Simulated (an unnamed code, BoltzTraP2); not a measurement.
# How the level of theory moves the band edges of Al2O3 (Corundum)

Aim: how much do the gap and the masses of Al2O3 (Corundum) depend on the level of theory, and what does each level cost?

Method: DFT LDA, scalar-relativistic, plane waves, PAW, in the first sound run; inputs show where later runs differ, in the unnamed code.

**What experiment says.**

“Multi-petahertz electron interference in Cr:Al2O3 solid-state material” (2018, pmc:5906618) quotes from earlier work for Al2O3, alpha (corundum) (high-purity reference sample): band gap (optical band gap of host from absorption) 8.7 eV [literature value quoted for a high-purity sample; optical absorption edge, temperature …].

Report form: the programs' logs are mostly left out.

## (1) Starting point

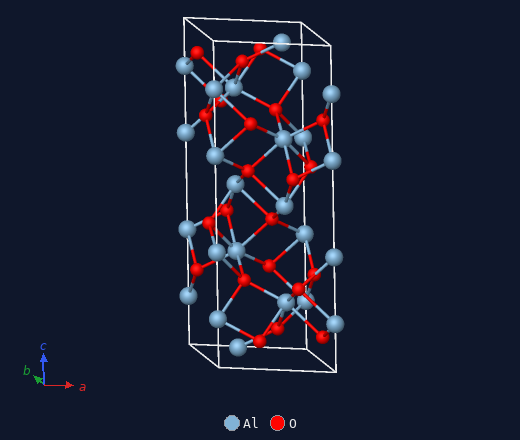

The starting structure, seen slightly off an axis (aluminium light blue, oxygen red). This picture shows the conventional cell, with its axes. Some periodic images of atoms are drawn too.

Coordinates:

```cif
data_structure
_symmetry_space_group_name_H-M 'P 1'
_symmetry_Int_Tables_number 1
_cell_length_a 5.1302
_cell_length_b 5.1302
_cell_length_c 5.1302
_cell_angle_alpha 55.287
_cell_angle_beta 55.287
_cell_angle_gamma 55.287
_cell_volume 85.02
loop_
_atom_site_label
_atom_site_type_symbol
_atom_site_fract_x
_atom_site_fract_y
_atom_site_fract_z
_atom_site_occupancy
Al1 Al 0.35216 0.35216 0.35216 1
Al2 Al 0.14784 0.14784 0.14784 1
Al3 Al 0.64784 0.64784 0.64784 1
Al4 Al 0.85216 0.85216 0.85216 1
O5 O 0.55668 0.94332 0.25000 1
O6 O 0.25000 0.55668 0.94332 1
O7 O 0.94332 0.25000 0.55668 1
O8 O 0.44332 0.05668 0.75000 1
O9 O 0.75000 0.44332 0.05668 1
O10 O 0.05668 0.75000 0.44332 1
```

## (2) The cell as tabulated

The cell keeps its given size, so that the results do not carry the functional's error in volume. The ions relax in it.

Input file input.yaml:

```yaml
crystal:
  lattice:
    - [2.38025, 1.374238, 4.331867]
    - [-2.38025, 1.374238, 4.331867]
    - [0.0, -2.748476, 4.331867]
  atoms:
    - { symbol: Al, position: [0.35216, 0.35216, 0.35216] }
    - { symbol: Al, position: [0.14784, 0.14784, 0.14784] }
    - { symbol: Al, position: [0.64784, 0.64784, 0.64784] }
    - { symbol: Al, position: [0.85216, 0.85216, 0.85216] }
    - { symbol: O, position: [0.55668, 0.94332, 0.25] }
    - { symbol: O, position: [0.25, 0.55668, 0.94332] }
    - { symbol: O, position: [0.94332, 0.25, 0.55668] }
    - { symbol: O, position: [0.44332, 0.05668, 0.75] }
    - { symbol: O, position: [0.75, 0.44332, 0.05668] }
    - { symbol: O, position: [0.05668, 0.75, 0.44332] }
kpoints:
  mp_grid: { grid: [6, 6, 6] }
hamiltonian:
  xc: lda
scf:
  occupations: { method: gaussian, width: 0.02 }
output:
  forces: true
  stress: true
  eigenvalues: true
  populations: true
relax:
  adjacent_minimum: "off"
  f_tol: 0.001
  max_steps: 60
```

Run with:

```sh
$ dft run input.yaml --threads 4 --pin off --max-ram 16384MiB --backend cpu --events-out ev --progress --plain --runs-dir out
```

It took 10 s on 4 threads of Arm Neoverse N1, shared host; peak memory 0.42 GiB; 38 s of CPU time.

Hardly anything moved in the relaxation; the energy changed by under 0.2 meV an atom.

Numbers from this step:

```yaml
free_energy: -5399.8269 eV
pressure: -5.238 GPa
energy_per_atom: -539.9827 eV
volume_per_atom: 8.502 Å³
vbm_k: 0, 0, 0
cbm_k: 0, 0, 0
gap_on_the_ground_state_mesh: 6.179 eV
direct_gap_on_the_ground_state_mesh: 6.179 eV
```

## (3) Effective masses

The curvature is taken from levels at small steps around each extremum, in 13 directions and at two step lengths.

Input file input.yaml:

```yaml
crystal:
  lattice:
    - [2.3802500188, 1.3742379891, 4.331867]
    - [-2.3802500188, 1.3742379891, 4.331867]
    - [0.0, -2.7484759782, 4.331867]
  atoms:
    - { symbol: Al, position: [0.3520371643, 0.3520371643, 0.3520371643] }
    - { symbol: Al, position: [0.1479628357, 0.1479628357, 0.1479628357] }
    - { symbol: Al, position: [0.6479628357, 0.6479628357, 0.6479628357] }
    - { symbol: Al, position: [0.8520371643, 0.8520371643, 0.8520371643] }
    - { symbol: O, position: [0.5556425398, 0.9443574602, 0.25] }
    - { symbol: O, position: [0.25, 0.5556425398, 0.9443574602] }
    - { symbol: O, position: [0.9443574602, 0.25, 0.5556425398] }
    - { symbol: O, position: [0.4443574602, 0.0556425398, 0.75] }
    - { symbol: O, position: [0.75, 0.4443574602, 0.0556425398] }
    - { symbol: O, position: [0.0556425398, 0.75, 0.4443574602] }
kpoints:
  mp_grid: { grid: [6, 6, 6] }
hamiltonian:
  xc: lda
scf:
  occupations: { method: gaussian, width: 0.01 }
  n_extra_bands: 16
output:
  eigenvalues: true
  eigenstates:
    kpoints:
      - [0.0, 0.0, 0.0]
      - [0.003030628, -0.003030628, 0.0]
      - [0.001749734, 0.001749734, -0.003499468]
      - [0.005515504, 0.005515504, 0.005515504]
      - [0.003380227, -0.000905729, -0.002474498]
      - [0.000905729, -0.003380227, 0.002474498]
      - [0.006043028, 0.001757073, 0.003900051]
      - [-0.001757073, -0.006043028, -0.003900051]
      [... 151 more points cut here ...]
checkpoint:
  read: start.run
  write: ck
  compress: false
  write_wavefunctions: false
  write_every: 100000
```

The job ended after 11 s (4 threads; peak memory 0.49 GiB; 43 s of CPU time).

Numbers from this step:

| Item | Value |
| --- | --- |
| gap | 6.179 eV |
| least direct gap at the extrema | 6.179 eV |

Principal masses from central differences at 0.008 and 0.03 1/Å; none where several bands meet, where no mass tensor could be fitted or where the gap at the point is too small for a parabola. Band extrema:

```
      band  point  k1    k2    k3  valleys in the zone  degeneracy  E - E_VBM (eV)  direct gap there (eV)  m1 (m_e)  m2 (m_e)  m3 (m_e)  DOS mass of one valley (m_e)  conductivity mass (m_e)  non-parabolicity (1/eV)
conduction      Γ   0     0     0                    1           1           6.179                  6.179     0.382     0.382     0.411                         0.392                    0.391                        -
   valence      Γ   0     0     0                    1           1               0                  6.179         -         -         -                             -                        -                        -
   valence      F   0  -0.5  -0.5                    3           1          -0.237                  9.634      1.02      3.02      13.2                          3.44                     2.16                        -
```

The refined gap is 6.179 eV, within a few meV of the value on the ground-state mesh.

## (4) Ground state, PBE with spin–orbit coupling

This step: DFT PBE, spin-orbit coupling, plane waves, PAW (unnamed code).

input.yaml, the sections that differ from step 3:

```yaml
hamiltonian:
  xc: pbe
  pseudopotentials: { kind: paw_fr }
scf:
  occupations: { method: gaussian, width: 0.01 }
output:
  forces: true
  stress: true
  eigenvalues: true
  populations: true
magnetization:
  noncollinear: true
  spin_orbit: true
# crystal, kpoints: as in step 3
# checkpoint: removed
```

Run time: 20 s. Hardware: 4 threads; peak memory 0.79 GiB; 77 s of CPU time.

Numbers from this step:

```yaml
free_energy: -5569.5646 eV
pressure: 7.397 GPa
energy_per_atom: -556.9565 eV
gap_on_the_ground_state_mesh: 6.229 eV
direct_gap_on_the_ground_state_mesh: 6.229 eV
```

For the gap on the ground-state mesh, step 3 gave 6.18 eV; this run, with PBE spin-orbit and other band count, gives 6.23 eV.

## (5) Curvature at the band edges, PBE with spin–orbit coupling

Changes to input.yaml since step 4:

```diff
@@ -23,7 +23,16 @@
   occupations: { method: gaussian, width: 0.01 }
+  n_extra_bands: 32
 output:
-  forces: true
-  stress: true
   eigenvalues: true
-  populations: true
+  eigenstates:
+    kpoints:
+      - [0.0, 0.0, 0.0]
+      - [0.003030628, -0.003030628, 0.0]
+      - [0.001749734, 0.001749734, -0.003499468]
+      - [0.005515504, 0.005515504, 0.005515504]
+      - [0.003380227, -0.000905729, -0.002474498]
+      - [0.000905729, -0.003380227, 0.002474498]
+      - [0.006043028, 0.001757073, 0.003900051]
+      - [-0.001757073, -0.006043028, -0.003900051]
+      [... 151 more points cut here ...]
 magnetization:
@@ -31 +40,7 @@
   spin_orbit: true
+checkpoint:
+  read: start.run
+  write: ck
+  compress: false
+  write_wavefunctions: false
+  write_every: 100000
```

The job ended after 2.8 min (4 threads; peak memory 1.3 GiB).

Numbers from this step:

- gap: 6.229 eV
- valence splittings: 0.0188, 0.0489 eV below the top, at the valence-band maximum
- least direct gap at the extrema: 6.229 eV

Principal masses from central differences at 0.008 and 0.03 1/Å; none where several bands meet, where no mass tensor could be fitted or where the gap at the point is too small for a parabola; none for the valence maximum, since another band lies close below it and the curvature changes within a few kT or between the two step lengths. Band extrema:

```
      band  point  k1    k2    k3  valleys in the zone  degeneracy  E - E_VBM (eV)  direct gap there (eV)  m1 (m_e)  m2 (m_e)  m3 (m_e)  DOS mass of one valley (m_e)  conductivity mass (m_e)  non-parabolicity (1/eV)
conduction      Γ   0     0     0                    1           2           6.229                  6.229     0.377     0.377     0.402                         0.385                    0.385                        -
   valence      Γ   0     0     0                    1           2               0                  6.229         -         -         -                             -                        -                        -
   valence      F   0  -0.5  -0.5                    3           2         -0.2461                  9.896      1.04      3.13      13.2                           3.5                     2.21                        -
```

The gap goes from 6.18 eV at the first level to 6.23 eV.

## (6) Self-consistent run, BLYP

This step: DFT BLYP, scalar-relativistic, plane waves, PAW (unnamed code).

input.yaml, the sections that differ from step 5:

```yaml
hamiltonian:
  xc: blyp
scf:
  occupations: { method: gaussian, width: 0.01 }
output:
  forces: true
  stress: true
  eigenvalues: true
  populations: true
# crystal, kpoints: as in step 5
# magnetization: removed
# checkpoint: removed
```

It took 3.1 s on 4 threads; peak memory 0.41 GiB; 11 s of CPU time.

Numbers from this step:

```yaml
free_energy: -5594.8990 eV
pressure: 11.36 GPa
energy_per_atom: -559.4899 eV
gap_on_the_ground_state_mesh: 6.497 eV
direct_gap_on_the_ground_state_mesh: 6.497 eV
```

Between step 3 and this run (BLYP and other band count) the value for the gap on the ground-state mesh moves from 6.18 eV to 6.50 eV.

## (7) Effective masses, BLYP

The geometry of step 3 again, with the functional changed.

Changes to input.yaml since step 6:

```diff
@@ -22,6 +22,21 @@
   occupations: { method: gaussian, width: 0.01 }
+  n_extra_bands: 16
 output:
-  forces: true
-  stress: true
   eigenvalues: true
-  populations: true
+  eigenstates:
+    kpoints:
+      - [0.0, 0.0, 0.0]
+      - [0.003030628, -0.003030628, 0.0]
+      - [0.001749734, 0.001749734, -0.003499468]
+      - [0.005515504, 0.005515504, 0.005515504]
+      - [0.003380227, -0.000905729, -0.002474498]
+      - [0.000905729, -0.003380227, 0.002474498]
+      - [0.006043028, 0.001757073, 0.003900051]
+      - [-0.001757073, -0.006043028, -0.003900051]
+      [... 151 more points cut here ...]
+checkpoint:
+  read: start.run
+  write: ck
+  compress: false
+  write_wavefunctions: false
+  write_every: 100000
```

Total energies of two functionals don't compare.

Elapsed: 11 s, on 4 threads; peak memory 0.51 GiB.

Numbers from this step:

| Item | Value |
| --- | --- |
| gap | 6.497 eV |
| least direct gap at the extrema | 6.497 eV |

Principal masses from central differences at 0.008 and 0.03 1/Å; none where several bands meet, where no mass tensor could be fitted or where the gap at the point is too small for a parabola. Band extrema:

```
      band  point  k1    k2    k3  valleys in the zone  degeneracy  E - E_VBM (eV)  direct gap there (eV)  m1 (m_e)  m2 (m_e)  m3 (m_e)  DOS mass of one valley (m_e)  conductivity mass (m_e)  non-parabolicity (1/eV)
conduction      Γ   0     0     0                    1           1           6.497                  6.497     0.393     0.393     0.419                         0.402                    0.402                        -
   valence      Γ   0     0     0                    1           1               0                  6.497         -         -         -                             -                        -                        -
   valence      F   0  -0.5  -0.5                    3           1         -0.2326                  10.13      1.07      3.32      13.6                          3.65                     2.29                        -
```

The gap goes from 6.18 eV at the first level to 6.50 eV.

## (8) Self-consistent run, r2SCAN

The same cell under r2SCAN, with the cutoff that its files recommend.

This step: DFT r2SCAN, scalar-relativistic, plane waves, PAW (unnamed code).

input.yaml, the sections that differ from step 7:

```yaml
hamiltonian:
  xc: r2scan
scf:
  occupations: { method: gaussian, width: 0.01 }
output:
  forces: true
  stress: true
  eigenvalues: true
  populations: true
# crystal, kpoints: as in step 7
# checkpoint: removed
```

It took 7.9 s on 4 threads; peak memory 0.71 GiB.

This step gave:

| Item | Value |
| --- | --- |
| free energy | -5590.6257 eV |
| pressure | -0.1306 GPa |
| energy per atom | -559.0626 eV |
| gap on the ground-state mesh | 7.133 eV |
| direct gap on the ground-state mesh | 7.133 eV |

Against step 6 (now r2SCAN and cutoff 500 eV), the gap on the ground-state mesh goes from 6.50 to 7.13 eV.

## (9) Curvature at the band edges, r2SCAN

Against step 7, at the same geometry, the functional and the cutoff change.

Changes to input.yaml since step 8:

```diff
@@ -22,6 +22,21 @@
   occupations: { method: gaussian, width: 0.01 }
+  n_extra_bands: 16
 output:
-  forces: true
-  stress: true
   eigenvalues: true
-  populations: true
+  eigenstates:
+    kpoints:
+      - [0.0, 0.0, 0.0]
+      - [0.003030628, -0.003030628, 0.0]
+      - [0.001749734, 0.001749734, -0.003499468]
+      - [0.005515504, 0.005515504, 0.005515504]
+      - [0.003380227, -0.000905729, -0.002474498]
+      - [0.000905729, -0.003380227, 0.002474498]
+      - [0.006043028, 0.001757073, 0.003900051]
+      - [-0.001757073, -0.006043028, -0.003900051]
+      [... 151 more points cut here ...]
+checkpoint:
+  read: start.run
+  write: ck
+  compress: false
+  write_wavefunctions: false
+  write_every: 100000
```

The cutoff isn't typed and follows the default for these files.

Run time: 21 s. Hardware: 4 threads; peak memory 0.74 GiB; 82 s of CPU time.

Numbers from this step:

```
gap                             : 7.133 eV
least direct gap at the extrema : 7.133 eV
```

Principal masses from central differences at 0.008 and 0.03 1/Å; none where several bands meet, where no mass tensor could be fitted or where the gap at the point is too small for a parabola; none for the valence maximum, since another band lies close below it and the curvature changes within a few kT or between the two step lengths. Band extrema:

```
      band  point  k1    k2    k3  valleys in the zone  degeneracy  E - E_VBM (eV)  direct gap there (eV)  m1 (m_e)  m2 (m_e)  m3 (m_e)  DOS mass of one valley (m_e)  conductivity mass (m_e)  non-parabolicity (1/eV)
conduction      Γ   0     0     0                    1           1           7.133                  7.133     0.383     0.383     0.412                         0.392                    0.392                        -
   valence      Γ   0     0     0                    1           1               0                  7.133         -         -         -                             -                        -                        -
   valence      F   0  -0.5  -0.5                    3           1         -0.2571                  10.87      1.03      3.35      12.4                           3.5                     2.22                        -
```

The gap goes from 6.18 eV at the first level to 7.13 eV.

## (10) Self-consistent run, PBE

The same cell under PBE, so that only the level of theory changes.

This step: DFT PBE, scalar-relativistic, plane waves, PAW (unnamed code).

input.yaml, the sections that differ from step 9:

```yaml
hamiltonian:
  xc: pbe
scf:
  occupations: { method: gaussian, width: 0.01 }
output:
  forces: true
  stress: true
  eigenvalues: true
  populations: true
# crystal, kpoints: as in step 9
# checkpoint: removed
```

Run time: 3.1 s. Hardware: 4 threads; peak memory 0.41 GiB; 11 s of CPU time.

This step gave:

```yaml
free_energy: -5569.5499 eV
pressure: 7.397 GPa
energy_per_atom: -556.9550 eV
gap_on_the_ground_state_mesh: 6.236 eV
direct_gap_on_the_ground_state_mesh: 6.236 eV
```

Against step 8 (now PBE and cutoff 420 eV), the gap on the ground-state mesh goes from 7.13 to 6.24 eV.

## (11) Effective masses, PBE

Against step 9, at the same geometry, the functional and the cutoff change.

Changes to input.yaml since step 10:

```diff
@@ -22,6 +22,21 @@
   occupations: { method: gaussian, width: 0.01 }
+  n_extra_bands: 16
 output:
-  forces: true
-  stress: true
   eigenvalues: true
-  populations: true
+  eigenstates:
+    kpoints:
+      - [0.0, 0.0, 0.0]
+      - [0.003030628, -0.003030628, 0.0]
+      - [0.001749734, 0.001749734, -0.003499468]
+      - [0.005515504, 0.005515504, 0.005515504]
+      - [0.003380227, -0.000905729, -0.002474498]
+      - [0.000905729, -0.003380227, 0.002474498]
+      - [0.006043028, 0.001757073, 0.003900051]
+      - [-0.001757073, -0.006043028, -0.003900051]
+      [... 151 more points cut here ...]
+checkpoint:
+  read: start.run
+  write: ck
+  compress: false
+  write_wavefunctions: false
+  write_every: 100000
```

Run time: 11 s. Hardware: 4 threads; peak memory 0.49 GiB; 44 s of CPU time.

Numbers from this step:

| Property | Result |
| --- | --- |
| gap | 6.236 eV |
| least direct gap at the extrema | 6.236 eV |

Principal masses from central differences at 0.008 and 0.03 1/Å; none where several bands meet, where no mass tensor could be fitted or where the gap at the point is too small for a parabola; none for the valence maximum, since another band lies close below it and the curvature changes within a few kT or between the two step lengths. Band extrema:

```
      band  point  k1    k2    k3  valleys in the zone  degeneracy  E - E_VBM (eV)  direct gap there (eV)  m1 (m_e)  m2 (m_e)  m3 (m_e)  DOS mass of one valley (m_e)  conductivity mass (m_e)  non-parabolicity (1/eV)
conduction      Γ   0     0     0                    1           1           6.236                  6.236     0.377     0.377     0.402                         0.385                    0.385                        -
   valence      Γ   0     0     0                    1           1               0                  6.236         -         -         -                             -                        -                        -
   valence      F   0  -0.5  -0.5                    3           1          -0.239                  9.896      1.04      3.13      13.2                           3.5                     2.21                        -
```

The gap goes from 6.18 eV at the first level to 6.24 eV.

(Part 1 of 2 ends here.)

[Launcher and loader lines and one remark on files are left out of these logs.]

[Logs are printed without paths, hosts, clocks, repeated set-up lines and the standing remarks that a program may print on its own settings, such as how far it seeks lower states.]

[Hosts, paths, dates, database ids (printed as entryN), source tags and the programs' standing remarks are cut or masked in the printed files.]
